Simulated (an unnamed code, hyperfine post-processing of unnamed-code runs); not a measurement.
## Hyperfine couplings of La vacancy with 2 holes in La2O3

What spin and hyperfine couplings does La vacancy with 2 holes in La2O3 have?

Main program and level: unnamed code; DFT, PBE+U, plane-wave PAW, PAW set soft_2, collinear spin, scalar-relativistic.

### 1. The structure

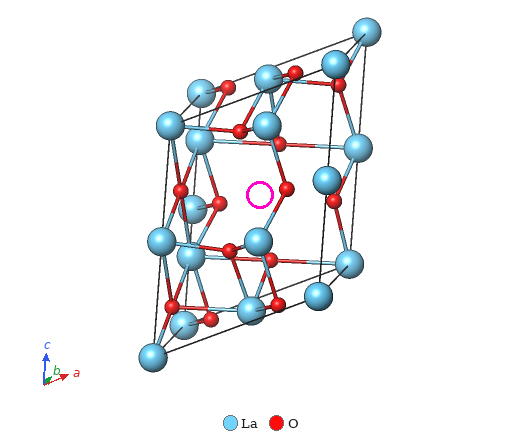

Start, viewed slightly off an axis; lanthanum blue, oxygen red. A ring marks the centre wherever it is empty. Bonds to atoms that aren't drawn are left out. Some periodic images of atoms are drawn too.

The cell holds 19 atoms: 7 La and 12 O. Its edges and angles: a = 7.267 Å, b = 7.267 Å, c = 7.862 Å, α = 74.3°, β = 74.3°, γ = 114.5°. It derives from La2O3. Nearest the centre at fractional (0.956, 0.710, 0.333): O12 at 2.36 Å, O16 at 2.44 Å, O13 at 2.51 Å, O15 at 2.51 Å, O8 at 2.72 Å, O11 at 2.72 Å, O10 at 2.72 Å, O18 at 3.67 Å. The cell carries charge −1.

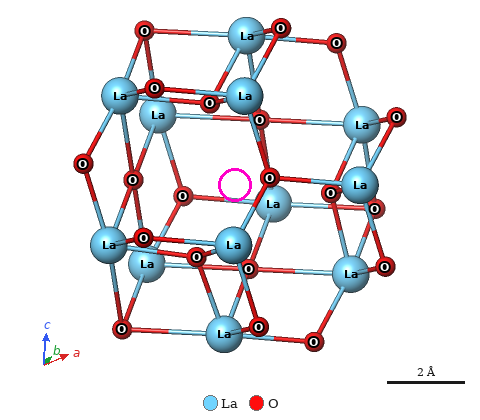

The atoms within 5 Å of the centre. A ring marks the centre wherever it is empty.

### 2. Relaxation

The ions round the empty site move, and the couplings hang on their distances, so they are relaxed first in the fixed host cell.

Input file input.yaml:

```yaml
crystal:
  lattice:
    - [-1.96538894, -3.4041535, -6.11195352]
    - [-1.96538894, -3.4041535, 6.11195352]
    - [-7.86155576, 0.0, 0.0]
  atoms:
    - { symbol: La, position: [0.043548827, 0.289784507, 0.666666667] }
    - { symbol: La, position: [0.043548827, 0.289784507, 0.166666667] }
    - { symbol: La, position: [0.543548827, 0.789784507, 0.666666667] }
    - { symbol: La, position: [0.543548827, 0.789784507, 0.166666667] }
    - { symbol: La, position: [0.956451173, 0.710215493, 0.833333333] }
    - { symbol: La, position: [0.456451173, 0.210215493, 0.333333333] }
    - { symbol: La, position: [0.456451173, 0.210215493, 0.833333333] }
    - { symbol: O, position: [0.5, 0.5, 0.5] }
    - { symbol: O, position: [0.5, 0.5, 0.0] }
    - { symbol: O, position: [0.0, 0.0, 0.5] }
    - { symbol: O, position: [0.0, 0.0, 0.0] }
    - { symbol: O, position: [0.843721342, 0.489611992, 0.666666667] }
    - { symbol: O, position: [0.83656622, 0.47560998, 0.1560881], spin: 1.0 }
    - { symbol: O, position: [0.343721342, 0.989611992, 0.666666667] }
    - { symbol: O, position: [0.36830192, 1.00734568, 0.1560881], spin: 1.0 }
    - { symbol: O, position: [0.156278658, 0.510388008, 0.333333333] }
    - { symbol: O, position: [0.156278658, 0.510388008, 0.833333333] }
    - { symbol: O, position: [0.656278658, 0.010388008, 0.333333333] }
    - { symbol: O, position: [0.656278658, 0.010388008, 0.833333333] }
magnetization:
  spin_polarized: true
  initial_magnetization: 2
  spin_locking: { lock_magnetization: hard }
total_charge: -1
kpoints:
  mp_grid: { grid: [2, 2, 2] }
scf:
  lower_state_search: "off"
  occupations: { method: fermi_dirac, width: 0.01 }
hamiltonian:
  xc: pbe
  hubbard: [{ species: O, l: p, u_eff: 6 }]
output:
  efg:
    contact_densities: true
    quadrupole_moments_barn: { La: 0.206, O: -0.02558 }
  forces: true
relax:
  f_tol: 0.03
  max_steps: 40
```

Command:

```sh
$ dft run input.yaml --threads 4 --pin off --max-ram 9216MiB --backend cpu --events-out ev --progress --plain --runs-dir out
```

Numbers of over 12 decimals in the logs are rounded to 6 here.

Log:

```text
[...]
La: output.efg is read without spin–orbit coupling, which moves field gradients at and beside such atoms by some per cent and up to a factor of two; PAW files take it under magnetization.noncollinear and magnetization.spin_orbit
Engine: dft, aarch64-unknown-linux-gnu
Pseudopotentials: kind: paw
Pseudopotential: La, paw, valence charge 11, recommended cutoff 420 eV (normal), La.paw
Pseudopotential: O, paw, valence charge 6, recommended cutoff 420 eV (normal), O.paw
Functional definition: PBE
  parameter kappa = 0.804
  parameter beta = 0.066725
  exchange = pbe_x(kappa = kappa, mu = beta*pi^2/3)
  correlation = pbe_c(beta = beta)
Crystal: 19 atoms, lattice volume = 327.135 Å³
Basis set: ecut = 420 eV, 6427 PW (Γ), exchange–correlation on 100×100×108 points (8 copies of the dense FFT grid, shifted against one another)
Bands: 95, of which v1, the nominal top of the filled ones, is band 75 counted from 1 (74 counted from 0)
Symmetry: 2 space group operations
Space group: Cm (ITA 8), of the structure as read, at distance tolerance 6.9e-5 Å
Magnetic group: BNS 8.32 (UNI 39), of the structure as read, at distance tolerance 6.9e-5 Å
k-points: 6 of 8
Non-local potential: La, projectors of the file, l = 0: 3, l = 1: 2, l = 2: 2, l = 3: 3
Non-local potential: O, projectors of the file, l = 0: 2, l = 1: 2, l = 2: 1
PAW form: soft (Blöchl's): semilocal exchange-correlation on the pseudo side does not see the compensation charge
PAW one-centre angular grid: La, 590 points (default); XC on 64 Gauss nodes
PAW one-centre angular grid: O, 110 points (default); XC on 64 Gauss nodes
[...]
atom  13  O  V_zz =   +28.553489   η = 0.0561   by run symmetry: allowed   C_q = -17.6610 MHz
            electrostatic potential = -626.195651 V   contact ρ = 2159.696991 e/Å³   contact ρ_s (e/Å³): all electrons +0.379016, valence +1.672768
[...]
atom  15  O  V_zz =   +28.553489   η = 0.0561   by run symmetry: allowed   C_q = -17.6610 MHz
            electrostatic potential = -626.195651 V   contact ρ = 2159.696967 e/Å³   contact ρ_s (e/Å³): all electrons +0.379045, valence +1.672768
[...]
Occupation matrices written to <dir>
--- Relaxed structure (16 steps of the walk, 14 accepted, 0 SCFs on fresh bases) ---
  F+E_penalty+E_count = -50548.52752265 eV   max|allowed force component| = 1.795e-2 eV/Å
  atoms:
    - { symbol: La, position: [0.035726, 0.301209, 0.663065] }
    - { symbol: La, position: [0.051542, 0.273801, 0.160930] }
    - { symbol: La, position: [0.554755, 0.791057, 0.654187] }
    - { symbol: La, position: [0.565269, 0.787528, 0.160930] }
    - { symbol: La, position: [0.962034, 0.720856, 0.815799] }
    - { symbol: La, position: [0.426302, 0.221289, 0.352409] }
    - { symbol: La, position: [0.463346, 0.222167, 0.815799] }
    - { symbol: O, position: [0.461740, 0.475111, 0.531494] }
    - { symbol: O, position: [0.523220, 0.491785, -0.015005] }
    - { symbol: O, position: [-0.0066049, 0.00676583, 0.531494] }
    - { symbol: O, position: [0.00496555, 0.031061, -0.036027] }
    - { symbol: O, position: [0.839937, 0.482235, 0.677828] }
    - { symbol: O, position: [0.840565, 0.501615, 0.182291] }
    - { symbol: O, position: [0.354864, 0.992730, 0.652406] }
    - { symbol: O, position: [0.316094, 0.977144, 0.182291] }
    - { symbol: O, position: [0.215881, 0.472456, 0.311663] }
    - { symbol: O, position: [0.159572, 0.521744, 0.843973] }
    - { symbol: O, position: [0.657484, 0.026507, 0.316009] }
    - { symbol: O, position: [0.634283, -0.00354535, 0.843973] }
[key lines of the parts left out:]
SCF converged after 10 iterations
Magnetization: 2.0000 μB (76.0000 up, 74.0000 down)
Free energy (F): -50548.527523 eV
Fermi energy:    8.755599 (↑ 9.442519, ↓ 8.755382) eV
```

The job ended after 2.7 min (4 threads of Arm Neoverse V1, shared host; peak memory 1.4 GiB).

Step by step:

```csv
step,energy less that of the first step (eV),largest force component (eV/Å)
1,0.0000,2.7287
2,-1.8347,0.9022
3,-2.2168,0.4566
4,-2.3123,0.2523
5,-2.3487,0.1464
6,-2.3670,0.1125
7,-2.3752,0.2001
8,-2.3876,0.0916
9,-2.3929,0.0877
10,-2.3989,0.0742
11,-2.4026,0.1093
12,-2.4032,0.0620
13,-2.3950,0.1609
14,-2.4048,0.0346
15,-2.4045,0.0436
16,-2.4051,0.0179
```

Relaxation steps 13, 15 were tried and not accepted.

The run keeps the 2 symmetry operations that it works with, so distortions that break them were not tested.

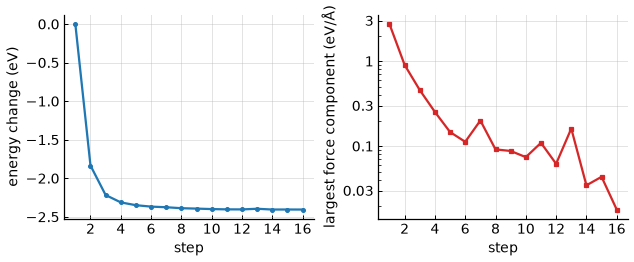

Energy and largest force along the relaxation.

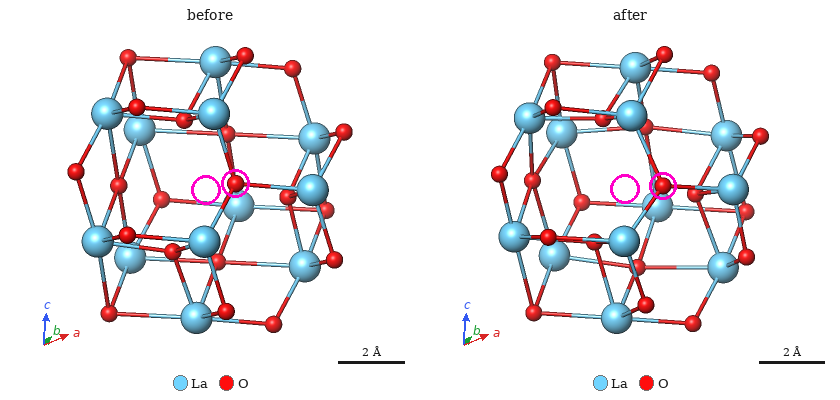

Before and after: the atoms that start within 5 Å of the centre. O16, which moves most, is ringed if it is among them. A ring with no atom in it marks the empty centre.

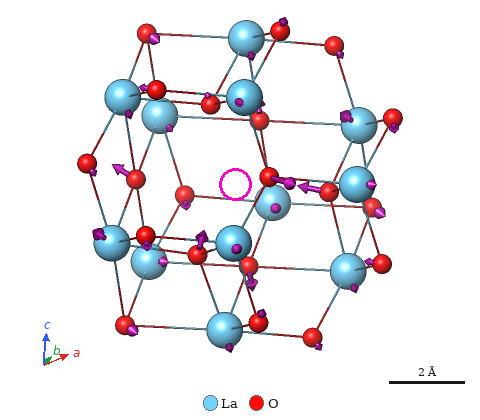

Displacements in the relaxation near the centre, exaggerated; the longest in the cell stands for 0.61 Å. A ring marks the centre wherever it is empty.

The atoms that moved most (Å):

```
atom      dx      dy      dz  length
 O16   0.128  -0.074  -0.596   0.614
 O15  -0.044   0.281   0.134   0.314
 O13  -0.265  -0.102   0.134   0.314
 O11   0.212  -0.123   0.159   0.293
 La6  -0.112   0.065   0.252   0.283
  O8  -0.123   0.215   0.082   0.261
 O10  -0.248  -0.001   0.082   0.261
  O9   0.088  -0.051  -0.192   0.218
```

The relaxation ends 127 meV an atom lower, with a largest force component of 0.018 eV/Å.

### 3. The final single point

One collinear run gives the spin density, also at the nuclei. U = 6 eV on O is meant to offset the tendency of semilocal functionals to spread the spin.

Input file input.yaml:

```yaml
crystal:
  lattice:
    - [-1.96538894, -3.4041535, -6.11195352]
    - [-1.96538894, -3.4041535, 6.11195352]
    - [-7.86155576, 0.0, 0.0]
  atoms:
    - { symbol: La, position: [0.0357264017, 0.301208902, 0.6630646963] }
    - { symbol: La, position: [0.0515416523, 0.2738014203, 0.1609300028] }
    - { symbol: La, position: [0.5547553505, 0.7910573235, 0.6541873261] }
    - { symbol: La, position: [0.5652685769, 0.787528345, 0.1609300028] }
    - { symbol: La, position: [0.9620342303, 0.720855722, 0.815798523] }
    - { symbol: La, position: [0.426301933, 0.221288638, 0.3524094289] }
    - { symbol: La, position: [0.463345755, 0.2221672468, 0.815798523] }
    - { symbol: O, position: [0.4617398012, 0.4751105317, 0.5314943684] }
    - { symbol: O, position: [0.5232197922, 0.4917847555, -0.0150045477] }
    - { symbol: O, position: [-0.0066049, 0.0067658305, 0.5314943684] }
    - { symbol: O, position: [0.0049655537, 0.0310614616, -0.0360270153] }
    - { symbol: O, position: [0.8399371026, 0.4822353359, 0.6778275614] }
    - { symbol: O, position: [0.8405650216, 0.5016147727, 0.1822910944], spin: 0.89 }
    - { symbol: O, position: [0.3548637808, 0.9927299665, 0.6524062527] }
    - { symbol: O, position: [0.3160941329, 0.9771438841, 0.1822910944], spin: 0.89 }
    - { symbol: O, position: [0.21588072, 0.4724560182, 0.3116632618] }
    - { symbol: O, position: [0.1595724771, 0.5217443359, 0.8439728704] }
    - { symbol: O, position: [0.657484108, 0.0265070409, 0.316008851] }
    - { symbol: O, position: [0.6342827937, -0.0035453475, 0.8439728704] }
magnetization:
  spin_polarized: true
  initial_magnetization: 2
  spin_locking: { lock_magnetization: hard }
total_charge: -1
kpoints:
  mp_grid: { grid: [2, 2, 2] }
scf:
  lower_state_search: "off"
  occupations: { method: fermi_dirac, width: 0.01 }
hamiltonian:
  xc: pbe
  hubbard: [{ species: O, l: p, u_eff: 6 }]
output:
  efg:
    contact_densities: true
    quadrupole_moments_barn: { La: 0.206, O: -0.02558 }
  forces: true
# [... lines on directions and stored grids left out ...]
```

Log:

```text
[...]
Crystal: 19 atoms, lattice volume = 327.135 Å³
Basis set: ecut = 420 eV, 6427 PW (Γ), exchange–correlation on 100×100×108 points (8 copies of the dense FFT grid, shifted against one another)
Bands: 95, of which v1, the nominal top of the filled ones, is band 75 counted from 1 (74 counted from 0)
[... 1 set-up line left out ...]
[...]
k-points: 6 of 8
[...]
Starting moments: Σ|m| = 2 μB on 19 of 19 sites
[...]
SCF iter   1: F=—  HF=-50544.502663 eV  |F-HF|=—  |Δ(HF+E_count)|=         —  Δρ=4.62e-2 (↑2.85e-2 ↓4.62e-2)  dr2=2.48e1  dr2_m=5.65e-1  M=2.000 μB ∫|m|=2.958 μB  β_m=0.30  ethr=3.10e-3  ⟨swp⟩=5.4  Hψ=4768  notcnv=0
[...]
SCF iter  21: F=-50548.527523 eV  HF=-50548.527523 eV  |F-HF|=1.13e-8  |Δ(HF+E_count)|=   1.01e-6  Δρ=1.26e-6 (↑9.73e-7 ↓1.26e-6)  dr2=1.64e-8  dr2_m=3.16e-10  M=2.000 μB ∫|m|=2.164 μB  ethr=3.59e-11  ⟨swp⟩=8.8  Hψ=9334  notcnv=0
SCF 1 converged in 21 iterations: F = -50548.527523 eV  dr2 = 1.64e-8
[...]
SCF converged after 21 iterations
[...]
Magnetization: 2.0000 μB (76.0000 up, 74.0000 down)
Absolute magnetization: 2.1667 μB (∫|ρ↑−ρ↓|, with the PAW one-centre terms)
[...]
Per-site moments (μB) at R_I (Å): [(-0.000283637, 0.950925), (-0.00176331, 0.938373), (0.000201889, 0.988563), (-0.00176331, 0.938373), (-0.000176726, 0.943543), (0.00142673, 0.930998), (-0.000176726, 0.943543), (0.012338, 1.025786), (0.00893837, 1.076686), (0.012338, 1.025786), (0.012956, 1.038468), (0.00240757, 0.943543), (0.887286, 1.032215), (0.00348315, 0.930998), (0.887286, 1.032215), (0.0089703, 0.938373), (0.00500955, 0.959583), (0.020822, 0.973794), (0.00500955, 0.959583)]
Free energy (F): -50548.527523 eV
[...]
Internal energy: -50548.527523 eV  (E = F + TS)
E sigma→0 (E₀):  -50548.527523 eV
Fermi energy:    8.755630 (↑ 9.442516, ↓ 8.755412) eV
[...]
--- Forces (eV/Å), atoms counted from 1 ---
  atom   1  La    -0.00158775     0.00091669    -0.00488738
  atom   2  La     0.00534411     0.01835429     0.00370319
  atom   3  La     0.01668689    -0.00963418     0.00438398
  atom   4  La    -0.01322323    -0.01380528     0.00370319
  atom   5  La     0.00281346    -0.00728538    -0.00476521
  atom   6  La    -0.00968453     0.00559137    -0.01108719
  atom   7  La     0.00771606     0.00120616    -0.00476521
  atom   8  O      0.00188373    -0.00510707     0.00130659
  atom   9  O     -0.00452104     0.00261022     0.00890706
  atom  10  O      0.00536472     0.00092217     0.00130659
  atom  11  O     -0.00329370     0.00190162    -0.00329340
  atom  12  O      0.00016246    -0.00009380    -0.00134116
  atom  13  O     -0.00244815    -0.00293910     0.00040023
  atom  14  O     -0.00023541     0.00013591     0.00027985
  atom  15  O      0.00132126     0.00358971     0.00040023
  atom  16  O      0.00082288    -0.00047509     0.00127904
  atom  17  O     -0.00215205     0.00420358     0.00205345
  atom  18  O     -0.00027419     0.00015830     0.00044454
  atom  19  O     -0.00471644    -0.00023806     0.00205345
  max |Σ_I F_I| component: 8.18e-5 eV/Å
[...]
atom   2  La V_zz =   +24.861065   η = 0.6780   by run symmetry: allowed   C_q = +123.8344 MHz
[...]
atom   3  La V_zz =    +9.344861   η = 0.3412   by run symmetry: allowed   C_q = +46.5473 MHz
[...]
atom   4  La V_zz =   +24.861065   η = 0.6780   by run symmetry: allowed   C_q = +123.8344 MHz
[...]
atom  13  O  V_zz =   +28.553443   η = 0.0561   by run symmetry: allowed   C_q = -17.6609 MHz
[...]
atom  15  O  V_zz =   +28.553443   η = 0.0561   by run symmetry: allowed   C_q = -17.6609 MHz
[...]
atom  18  O  V_zz =    +1.644559   η = 0.0351   by run symmetry: allowed   C_q = -1.0172 MHz
[...]
--- Band table (eV; the first three rows and the last of 12) ---
[...]
Occupation matrices written to <dir>
```

Elapsed: 28 s, on 4 threads; peak memory 1.5 GiB; 1.8 min of CPU time.

The cell carries 2.00 μB, as the input holds it. Largest moments in the spheres: O (atom 13) +0.89, O (atom 15) +0.89, O (atom 18) +0.02, O (atom 11) +0.01, O (atom 10) +0.01 μB.

Contact couplings follow from the printed spin densities as A_iso = (4μ₀/3h) μB g_N μN ρ_s(0)/2S.

### 4. The ladder

The results hang on the functional, so other levels are run on the same atoms. The run under PBE is left out, since its gap closes (under 0.06 eV).

Times are on 4 threads of Arm Neoverse V1, shared host.

```
         run   mesh  time  moment (μB)  g₁  g₂  g₃  A_iso ¹⁷O, atom 15 (MHz)  A_iso ¹³⁹La, atom 3 (MHz)  A_iso ¹⁷O, atom 18 (MHz)
PBE+U O 6 eV  2×2×2  28 s         2.00   -   -   -                     -17.0                        3.8                      -2.0
      r2SCAN  2×2×2  48 s         2.00   -   -   -                     -31.4                        7.5                      -4.8
```

### 5. The spin Hamiltonian

The pieces are put together into a spin Hamiltonian.

S = 1; g wasn't computed and is set to the free-electron value. Hyperfine tensors: isotropic part from the all-electron contact density; dipolar part from the smooth density, without the atom's own one-centre part; atoms that lie as near to a second image of the centre are left out. Not all shells are listed.

```
atoms  nucleus  from the starting site (Å)  A_iso (MHz)     A₁    A₂    A₃
13 15      ¹⁷O                        2.21        -17.0  -78.0  13.4  13.7
    3    ¹³⁹La                        3.67          3.8    3.7   3.8   4.0
   18      ¹⁷O                        3.76         -2.0   -3.3  -1.7  -0.9
11 16      ¹⁷O                        3.02         -1.1   -2.1  -0.7  -0.4
 8 10      ¹⁷O                        2.95         -0.9   -1.6  -0.7  -0.5
   12      ¹⁷O                        2.44         -0.1   -0.5  -0.1   0.2
    1    ¹³⁹La                        3.73         -0.1   -0.2  -0.1   0.1
```

No spectrum is given, since the couplings at hand are too rough for one.

### 6. What came out

| Quantity | Value |
| --- | --- |
| centre | La vacancy with 2 holes, cell charge -1 |
| spin | S = 1 |
| A on shell 1 | 2 × ¹⁷O, 2.21 Å from the starting site: -78.0, 13.4, 13.7 MHz |
| A on shell 2 | 1 × ¹³⁹La, 3.67 Å from the starting site: 3.7, 3.8, 4.0 MHz |
| A on shell 3 | 1 × ¹⁷O, 3.76 Å from the starting site: -3.3, -1.7, -0.9 MHz |

In words: La vacancy with 2 holes in La2O3 has S = 1 (held by the input), and its largest isotropic coupling, -17 MHz, is to ¹⁷O, among the atoms that belong to one image of the centre. 44 % of the moment lies in the sphere of O (atom 13), which has 3 La at 2.50 to 2.69 Å round it. Contact couplings are scalar-relativistic, without spin-orbit terms, which matters on the heavy nuclei. The dipolar parts come from the smooth density alone and miss each atom's own share, so the anisotropy of the couplings is not to be trusted. One centre in a small periodic cell, at rest at 0 K, its charge balanced by a uniform background; outer atoms feel several images of the centre at once, so their couplings are too large for a dilute crystal. 

Not shown: 1 run that was refused.

[Logs are printed without paths, hosts, clocks, repeated set-up lines and the standing remarks that a program may print on its own settings, such as how far it seeks lower states.]

[Hosts, paths, dates, database ids (printed as entryN), source tags and the programs' standing remarks are cut or masked in the printed files.]
